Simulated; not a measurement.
# Density of states and valence spectrum of NiSi₃P₄

NiSi₃P₄, tetragonal, space group I4̄2m (No. 121), with a = 5.160 Å and c = 10.350 Å. Computed with LDA (a plane-wave cutoff of 420 eV and 8 × 8 × 8 k-points); the density of states was taken on 10 × 10 × 10 k-points. Each shell's density of states is weighted with its atomic cross section and its angular factor (linearly polarised light, analyser at 10°) and broadened (Gaussian of 0.2 eV, Lorentzian of 0.05 eV growing by 0.03 eV per eV of depth).

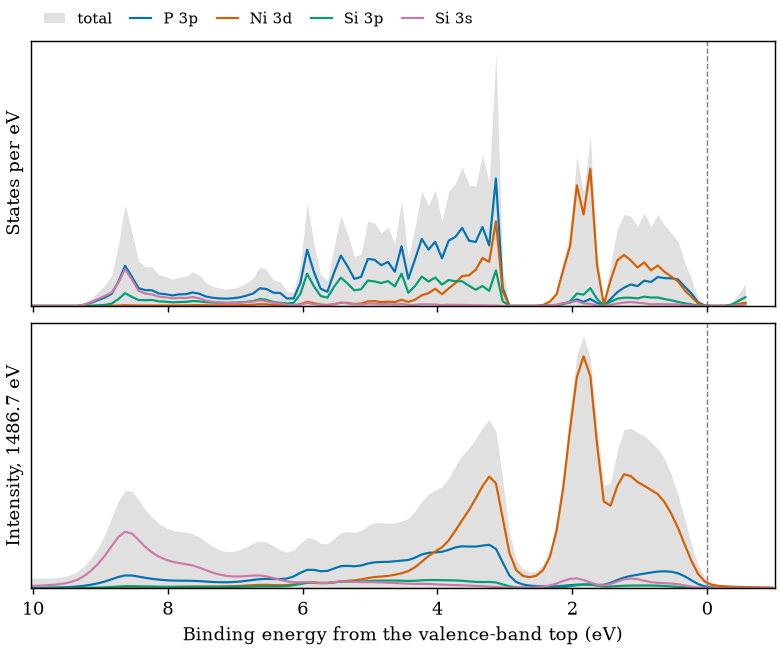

Of the filled states in the plot 42 % are P 3p, but they give 19 % of the intensity that these states yield at 1486.7 eV, since their cross section per electron is small. In the plot the spectrum peaks at 1.1 eV (Ni 3d, 70 %), 1.8 eV (Ni 3d, 92 %), 3.2 eV (Ni 3d, 66 %), 5.9 eV (a mix, P 3p first with 37 %), 6.6 eV (a mix, P 3s first with 35 %) and 8.6 eV (Si 3s, 58 %). Another strong line lies outside the plot: P 3s at 11.4 eV.

Kohn–Sham levels stand in for ionisation energies here, which is an approximation.

Measured cost: 30 s on 4 threads of Intel Xeon 6975P-C (Granite Rapids), shared host (SCF, states at listed k-points, bands and DOS, LDA, spin-polarised, Si3NiP4, 8 atoms, k-mesh 8×8×8, cutoff 420 eV, dense mesh 10×10×10).
